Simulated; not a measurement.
## Molecular dynamics of C$_{3}$H$_{9}$In

- system: C$_{3}$H$_{9}$In
- method: RKS revPBE-d3bjatm/def2-SVP

The geometry comes from this level: r2SCAN-D4/def2-SVP.

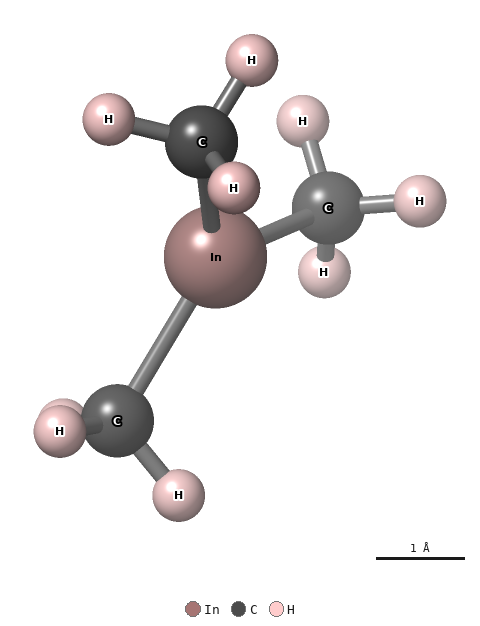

Fig. 1: The structure as given in the input (ball-and-stick view, seen at a tilt). Sticks mark near contacts.

Input file
```yaml
crystal:
  periodic: [false, false, false]
  atoms:
    - {symbol: In, position_ang: [-0.000994, -0.000212, -0.006337]}
    - {symbol: C, position_ang: [2.178589, -0.016310, -0.014456]}
    - {symbol: H, position_ang: [2.588001, -1.035857, -0.067190]}
    - {symbol: H, position_ang: [2.558157, 0.467852, 0.900341]}
    - {symbol: H, position_ang: [2.557779, 0.562998, -0.871884]}
    - {symbol: C, position_ang: [-1.075293, 1.896232, -0.003829]}
    - {symbol: H, position_ang: [-1.662735, 1.990061, 0.924342]}
    - {symbol: H, position_ang: [-1.786182, 1.930411, -0.845213]}
    - {symbol: H, position_ang: [-0.397061, 2.759032, -0.077712]}
    - {symbol: C, position_ang: [-1.103813, -1.880081, 0.011341]}
    - {symbol: H, position_ang: [-2.192211, -1.725822, -0.026558]}
    - {symbol: H, position_ang: [-0.860425, -2.446721, 0.925086]}
    - {symbol: H, position_ang: [-0.803811, -2.501605, -0.847931]}
basis:
  gaussian: {orbitals: def2-SVP}
hamiltonian: {xc: {name: revPBE}, dispersion: d3bjatm}
md: {timestep: 1 fs, n_steps: 15, ensemble: nvt_nose_hoover, temperature: 1000, initial_velocities: maxwell_boltzmann, seed: 489}
scf: {omitted_lower_state_checks: [starts]}
```

Run as:
```bash
dft run in.yaml --threads 4 --pin off --events-out ev --progress --plain --max-ram 3916MiB
```

The program's output
```
Functional definition: revPBE
  name "revPBE"
  cite "Zhang & Yang, Phys. Rev. Lett. 80, 890 (1998) doi:10.1103/PhysRevLett.80.890"
  cite "Perdew, Burke & Ernzerhof, Phys. Rev. Lett. 77, 3865 (1996) doi:10.1103/PhysRevLett.77.3865"
  parameter kappa = 1.245
  parameter beta = 0.06672455060314922
  exchange = pbe_x(kappa = kappa, mu = beta*pi^2/3)
  correlation = pbe_c(beta = beta)
these checks for a lower state are left out or cut short: starts
1312 factors; their error is unknown
mean field evaluation 1: about -8407.9361 eV, gradient 9.1e1 eV
mean field evaluation 2: about -8378.8136 eV, gradient 1.3e2 eV
mean field evaluation 4: about -8429.1402 eV, gradient 2.8e0 eV
mean field evaluation 8: about -8429.1256 eV, gradient 4.6e-2 eV
mean field -8429.12557192 eV, -309.7646513017 hartree, gradient 6.8e-5 eV, S^2 0.000000; 0 other end points of the search recorded, 0 dependent functions left out
the calculation of the forces begins
reference -8429.12562922 eV, -309.7646534074 hartree; 24, 24 occupied and 89, 89 virtual orbitals, 1312 factors
md step     0: t =     0.00 fs  T =  1000.0 K  F+E_penalty+E_count = -8429.64269204 eV  E_kin = 1.421860 eV  conserved = -8428.22083206 eV  (23 SCF iters)
these checks for a lower state are left out or cut short: starts, cluster_reference, orbital_swaps, neighbouring_geometries, increment
1312 factors; their error is unknown
mean field evaluation 16: about -8428.9276 eV, gradient 3.6e0 eV
mean field -8428.93707121 eV, -309.7577240281 hartree, gradient 2.0e-5 eV, S^2 0.000000; 0 other end points of the search recorded, 0 dependent functions left out
[... from here on the field's lines of each further geometry are left out, up to the last ...]
md step     1: t =     1.00 fs  T =   877.7 K  F+E_penalty+E_count = -8429.45739995 eV  E_kin = 1.247937 eV  conserved = -8428.20946724 eV  (29 SCF iters, 3 dispersion substeps)
md step     2: t =     2.00 fs  T =   687.4 K  F+E_penalty+E_count = -8429.16028178 eV  E_kin = 0.977423 eV  conserved = -8428.18289395 eV  (28 SCF iters, 3 dispersion substeps)
md step     3: t =     3.00 fs  T =   650.0 K  F+E_penalty+E_count = -8429.11437769 eV  E_kin = 0.924203 eV  conserved = -8428.19029271 eV  (27 SCF iters, 3 dispersion substeps)
md step     4: t =     4.00 fs  T =   720.0 K  F+E_penalty+E_count = -8429.23340964 eV  E_kin = 1.023746 eV  conserved = -8428.20993331 eV  (28 SCF iters, 3 dispersion substeps)
md step     5: t =     5.00 fs  T =   714.9 K  F+E_penalty+E_count = -8429.22629385 eV  E_kin = 1.016434 eV  conserved = -8428.21034696 eV  (28 SCF iters, 3 dispersion substeps)
md step     6: t =     6.00 fs  T =   596.7 K  F+E_penalty+E_count = -8429.05003063 eV  E_kin = 0.848383 eV  conserved = -8428.20238853 eV  (26 SCF iters, 3 dispersion substeps)
md step     7: t =     7.00 fs  T =   440.4 K  F+E_penalty+E_count = -8428.81828792 eV  E_kin = 0.626144 eV  conserved = -8428.19314405 eV  (28 SCF iters, 3 dispersion substeps)
md step     8: t =     8.00 fs  T =   348.6 K  F+E_penalty+E_count = -8428.68013100 eV  E_kin = 0.495708 eV  conserved = -8428.18568226 eV  (28 SCF iters, 3 dispersion substeps)
md step     9: t =     9.00 fs  T =   391.7 K  F+E_penalty+E_count = -8428.74525643 eV  E_kin = 0.556894 eV  conserved = -8428.18993427 eV  (27 SCF iters, 3 dispersion substeps)
md step    10: t =    10.00 fs  T =   518.9 K  F+E_penalty+E_count = -8428.94309797 eV  E_kin = 0.737866 eV  conserved = -8428.20726834 eV  (28 SCF iters, 3 dispersion substeps)
md step    11: t =    11.00 fs  T =   566.2 K  F+E_penalty+E_count = -8429.02167266 eV  E_kin = 0.805029 eV  conserved = -8428.21930731 eV  (27 SCF iters, 3 dispersion substeps)
md step    12: t =    12.00 fs  T =   437.8 K  F+E_penalty+E_count = -8428.82515801 eV  E_kin = 0.622447 eV  conserved = -8428.20601767 eV  (28 SCF iters, 3 dispersion substeps)
md step    13: t =    13.00 fs  T =   277.7 K  F+E_penalty+E_count = -8428.57152013 eV  E_kin = 0.394847 eV  conserved = -8428.18049412 eV  (28 SCF iters, 3 dispersion substeps)
md step    14: t =    14.00 fs  T =   295.3 K  F+E_penalty+E_count = -8428.60676650 eV  E_kin = 0.419846 eV  conserved = -8428.19121404 eV  (28 SCF iters, 3 dispersion substeps)
the calculation of the forces begins
reference -8428.25523290 eV, -309.7326669326 hartree; 24, 24 occupied and 89, 89 virtual orbitals, 1312 factors
these checks for a lower state are left out or cut short: starts
1312 factors; their error is unknown
mean field -8428.25517745 eV, -309.7326648947 hartree, gradient 1.9e-5 eV, S^2 0.000000; 0 other end points of the search recorded, 0 dependent functions left out
the calculation of the forces begins
reference -8428.25523290 eV, -309.7326669326 hartree; 24, 24 occupied and 89, 89 virtual orbitals, 1312 factors
md step    15: t =    15.00 fs  T =   416.1 K  F+E_penalty+E_count = -8428.79779413 eV  E_kin = 0.591676 eV  conserved = -8428.21107239 eV  (11 SCF iters, 3 dispersion substeps)
```

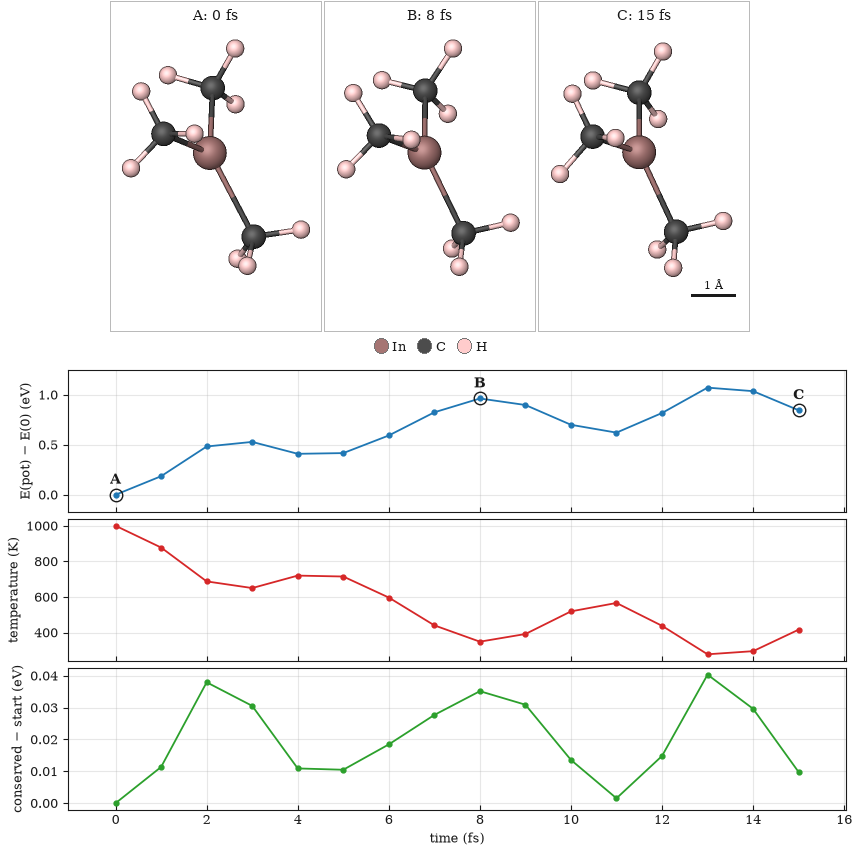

Fig. 2: Frames of the molecular dynamics (ball-and-stick, seen at a tilt) above the curves, on which the letters mark them. The trajectory kept here has 16 frames over 15 fs. The temperature starts at 1000 K, ranges from 278 to 1000 K and averages 407 K over the second half. The potential energy ends 0.845 eV above its first value. The conserved quantity stays within 0.04 eV. After an unweighted best fit of the last frame on the first, the root-mean-square displacement is 0.20 Å, and H3 has moved furthest (0.36 Å).

```
Total energy: -8428.79784958 eV, -309.7526077278 hartree
Atom 0 at    -0.015202     0.012785     0.029282 Å, force     1.330064    -0.222717     0.242562 eV/Å
Atom 1 at     2.092438    -0.055762    -0.091398 Å, force     1.084979    -0.351417    -1.482134 eV/Å
Atom 2 at     2.294302    -1.138069    -0.285429 Å, force     0.405559     0.267123     0.201241 eV/Å
Atom 3 at     2.670201     0.301943     0.764382 Å, force     0.200052     0.053054     0.479156 eV/Å
Atom 4 at     2.488786     0.507060    -1.005193 Å, force    -0.438385    -0.379852     0.734656 eV/Å
Atom 5 at    -0.997123     1.748213    -0.077642 Å, force    -1.376404     1.758702    -1.290156 eV/Å
Atom 6 at    -1.677245     1.973595     0.716602 Å, force    -1.088586     0.059303     1.006771 eV/Å
Atom 7 at    -1.611588     1.623157    -1.025064 Å, force     0.380596     0.566615     0.543117 eV/Å
Atom 8 at    -0.321577     2.596194    -0.104843 Å, force     0.395840     0.700507    -0.497445 eV/Å
Atom 9 at    -0.997763    -1.768977    -0.076657 Å, force    -0.301035    -2.600057    -1.265283 eV/Å
Atom 10 at    -2.094218    -1.832804    -0.158699 Å, force    -0.219101     0.295504    -0.073973 eV/Å
Atom 11 at    -0.738294    -2.243542     0.890801 Å, force     0.142870    -0.624046    -0.161553 eV/Å
Atom 12 at    -0.559014    -2.357679    -0.991654 Å, force    -0.516448     0.477280     1.563042 eV/Å
Dipole moment:    -0.041882     0.003872     0.043108 e Å
Checks for a lower state left out: starts
```

Trajectory as extended XYZ (Å, eV, eV/Å), 8 of the 16 frames kept, from step=0 to step=15
```
13
Properties=species:S:1:pos:R:3:forces:R:3 step=0 time_fs=0.0 energy=-8429.64269 temperature=1000.0
In   -0.0010   -0.0002   -0.0063    0.0005   0.0001  -0.0026
C     2.1786   -0.0163   -0.0145    0.0351  -0.0084  -0.0013
H     2.5880   -1.0359   -0.0672    0.0871  -0.2411  -0.0126
H     2.5582    0.4679    0.9003    0.0823   0.1133   0.2148
H     2.5578    0.5630   -0.8719    0.0818   0.1354  -0.2017
C    -1.0753    1.8962   -0.0038   -0.0102   0.0347  -0.0014
H    -1.6627    1.9901    0.9243   -0.1343   0.0160   0.2179
H    -1.7862    1.9304   -0.8452   -0.1629   0.0016  -0.1981
H    -0.3971    2.7590   -0.0777    0.1650   0.1961  -0.0177
C    -1.1038   -1.8801    0.0113   -0.0252  -0.0262  -0.0005
H    -2.1922   -1.7258   -0.0266   -0.2528   0.0450  -0.0092
H    -0.8604   -2.4467    0.9251    0.0601  -0.1270   0.2145
H    -0.8038   -2.5016   -0.8479    0.0735  -0.1395  -0.2022
13
Properties=species:S:1:pos:R:3:forces:R:3 step=2 time_fs=2.0 energy=-8429.16028 temperature=687.4
In   -0.0035    0.0017   -0.0017    0.1819  -0.0115  -0.0355
C     2.1604   -0.0149   -0.0205    0.0587  -0.6598  -2.3377
H     2.5303   -1.0620   -0.0785    0.0077   0.0975  -0.1552
H     2.5686    0.3982    0.8616    0.7250   0.9872   1.5866
H     2.5501    0.5652   -0.9292   -0.3007  -0.5155   0.8872
C    -1.0598    1.8686    0.0005    0.9167  -0.8459  -4.7371
H    -1.6254    1.9342    0.8252   -2.5616   0.5491   3.8301
H    -1.7571    1.8872   -0.9076    0.5042  -0.0888   0.7968
H    -0.3817    2.6856   -0.1336    0.7587   1.0815   0.1276
C    -1.0953   -1.8492    0.0015    1.6542  -1.4075  -1.3648
H    -2.1610   -1.7199   -0.0368   -1.1092  -0.0274  -0.1043
H    -0.7947   -2.4270    0.8820   -0.0866  -0.1748   0.6026
H    -0.7064   -2.5301   -0.8652   -0.7490   1.0158   0.9036
13
Properties=species:S:1:pos:R:3:forces:R:3 step=4 time_fs=4.0 energy=-8429.23341 temperature=720.0
In   -0.0060    0.0035    0.0030    0.4033  -0.0742  -0.0169
C     2.1425   -0.0154   -0.0334    0.7109  -0.5850  -1.3496
H     2.4732   -1.0848   -0.0956    0.0078   0.3351  -0.2116
H     2.6036    0.3626    0.8765    0.2535   0.5832   0.5055
H     2.5320    0.5493   -0.9550   -0.2709  -0.5120   1.0119
C    -1.0421    1.8386   -0.0085   -0.6081   0.0441  -2.4847
H    -1.6723    1.8976    0.8523   -0.7097   0.5374   1.1236
H    -1.7106    1.8408   -0.9417    0.3920  -0.0810   0.9091
H    -0.3403    2.6503   -0.1842    0.2625   0.7236   0.4514
C    -1.0819   -1.8227   -0.0123    1.4418  -2.0493  -1.0668
H    -2.1679   -1.7155   -0.0507   -0.4102  -0.2337  -0.0818
H    -0.7328   -2.4131    0.8605   -0.4139   0.1115   0.3966
H    -0.6363   -2.5221   -0.8507   -1.0592   1.2003   0.8132
13
Properties=species:S:1:pos:R:3:forces:R:3 step=6 time_fs=6.0 energy=-8429.05003 temperature=596.7
In   -0.0084    0.0054    0.0077    0.6491  -0.1657   0.0786
C     2.1268   -0.0178   -0.0502    1.2196  -0.5610   1.0986
H     2.4167   -1.0955   -0.1205    0.1302   0.2529  -0.1813
H     2.6475    0.3490    0.9098   -0.6038  -0.0593  -1.1016
H     2.5044    0.5152   -0.9446    0.1549   0.1063   0.1101
C    -1.0261    1.8089   -0.0255   -1.4238   1.5329   0.8250
H    -1.7476    1.8814    0.9247    1.4371   0.3780  -1.7740
H    -1.6507    1.7915   -0.9432   -0.3450  -0.0067   0.1182
H    -0.2899    2.6415   -0.2174   -0.6390  -0.1211   0.7674
C    -1.0641   -1.8026   -0.0293   -0.0036  -1.7873   0.2679
H    -2.1894   -1.7197   -0.0677    0.7941  -0.3483  -0.0134
H    -0.6866   -2.3949    0.8540   -0.7024   0.3877   0.1033
H    -0.6051   -2.4705   -0.8076   -0.6674   0.3916  -0.2988
13
Properties=species:S:1:pos:R:3:forces:R:3 step=9 time_fs=9.0 energy=-8428.74526 temperature=391.7
In   -0.0115    0.0080    0.0147    1.0163  -0.2736   0.1944
C     2.1103   -0.0252   -0.0678    0.8881  -0.7687   2.1022
H     2.3433   -1.0981   -0.1702    0.3683  -0.2168  -0.1011
H     2.6690    0.3238    0.8806   -0.6964  -0.1612  -1.1145
H     2.4800    0.4808   -0.9357    0.5577   0.7802  -0.9810
C    -1.0099    1.7743   -0.0451   -1.1426   2.5489   2.0761
H    -1.7579    1.8827    0.9067    1.6261   0.2107  -2.0635
H    -1.5940    1.7178   -0.9494   -0.9744   0.1087  -0.8036
H    -0.2627    2.6171   -0.2131   -0.9022  -0.3436   0.6471
C    -1.0387   -1.7819   -0.0515   -1.3257  -0.6841   2.0163
H    -2.1641   -1.7494   -0.0939    0.7419  -0.1773   0.0002
H    -0.6672   -2.3411    0.8515   -0.6249   0.2063   0.0844
H    -0.5923   -2.3847   -0.7862    0.4679  -1.2295  -2.0570
13
Properties=species:S:1:pos:R:3:forces:R:3 step=11 time_fs=11.0 energy=-8429.02167 temperature=566.2
In   -0.0131    0.0097    0.0195    1.2004  -0.2612   0.1868
C     2.1030   -0.0331   -0.0717    0.5058  -0.6487  -0.6159
H     2.3106   -1.1069   -0.2086    0.4338  -0.2302  -0.0422
H     2.6507    0.2998    0.8080    0.2515   0.3377   0.5264
H     2.4878    0.4909   -0.9697    0.0059   0.1246   0.0474
C    -1.0038    1.7610   -0.0505   -1.0277   1.8487  -0.5767
H    -1.6888    1.8950    0.7983   -0.1826   0.3267   0.1254
H    -1.5991    1.6735   -0.9861   -0.2115   0.2702   0.1012
H    -0.2863    2.5856   -0.1785   -0.1542   0.4071   0.1943
C    -1.0263   -1.7716   -0.0593    0.2030  -1.6461   0.2930
H    -2.1112   -1.7789   -0.1115   -0.6146   0.0050  -0.0813
H    -0.6847   -2.2942    0.8538   -0.2619  -0.2666   0.2887
H    -0.5701   -2.3745   -0.8570   -0.1478  -0.2672  -0.4470
13
Properties=species:S:1:pos:R:3:forces:R:3 step=13 time_fs=13.0 energy=-8428.57152 temperature=277.7
In   -0.0144    0.0113    0.0244    1.2948  -0.2019   0.1856
C     2.0973   -0.0432   -0.0774    0.1653  -0.8091  -2.8342
H     2.2943   -1.1237   -0.2484    0.4255   0.0733   0.0754
H     2.6422    0.2886    0.7552    1.0849   0.7189   1.8237
H     2.4962    0.5062   -1.0028   -0.4423  -0.4175   0.8620
C    -1.0006    1.7534   -0.0582    0.3496   0.5685  -4.1926
H    -1.6314    1.9210    0.7000   -3.1141   0.7913   3.5016
H    -1.6127    1.6395   -1.0197    0.4283   0.4655   0.8017
H    -0.3154    2.5700   -0.1366    0.6819   1.1821  -0.2888
C    -1.0134   -1.7665   -0.0661    1.0221  -2.4097  -1.2797
H    -2.0802   -1.8084   -0.1322   -1.3074   0.1321  -0.1606
H    -0.7124   -2.2572    0.8669    0.0644  -0.6365   0.3204
H    -0.5528   -2.3754   -0.9454   -0.6531   0.5428   1.1854
13
Properties=species:S:1:pos:R:3:forces:R:3 step=15 time_fs=15.0 energy=-8428.79779 temperature=416.1
In   -0.0152    0.0128    0.0293    1.3301  -0.2227   0.2426
C     2.0924   -0.0558   -0.0914    1.0850  -0.3514  -1.4821
H     2.2943   -1.1381   -0.2854    0.4056   0.2671   0.2012
H     2.6702    0.3019    0.7644    0.2001   0.0531   0.4792
H     2.4888    0.5071   -1.0052   -0.4384  -0.3799   0.7347
C    -0.9971    1.7482   -0.0776   -1.3764   1.7587  -1.2902
H    -1.6772    1.9736    0.7166   -1.0886   0.0593   1.0068
H    -1.6116    1.6232   -1.0251    0.3806   0.5666   0.5431
H    -0.3216    2.5962   -0.1048    0.3958   0.7005  -0.4974
C    -0.9978   -1.7690   -0.0767   -0.3010  -2.6001  -1.2653
H    -2.0942   -1.8328   -0.1587   -0.2191   0.2955  -0.0740
H    -0.7383   -2.2435    0.8908    0.1429  -0.6240  -0.1616
H    -0.5590   -2.3577   -0.9917   -0.5164   0.4773   1.5630
```

Results in brief

| quantity | value |
| --- | --- |
| outcome | finished |
| mean temperature over the second half | 407 K |
| trajectory | 15 steps, 15 fs |
| ensemble | nvt_nose_hoover |
| temperature in the input | 1000 K |
| time step | 1 fs |
| potential energy (last step) | −8428.7978 eV |
| mean-field energy (last step) | −8428.2552 eV |
| dispersion energy (last step) | −0.5426 eV |
| SCF solution under orbital rotations (last step) | stable |
| largest force (length of the vector) (last step) | 2.907 eV/Å |
| dipole moment (last step) | 0.29 D |
| hardware | 4 threads of AMD EPYC, 31 GiB of memory available, shared host |
| wall time | 21 s (CPU time 72 s) |
| peak memory | 0.38 GiB |

So short a trajectory is not equilibrated. The temperature stays far from the 1000 K of the thermostat over the second half: the run isn't equilibrated.
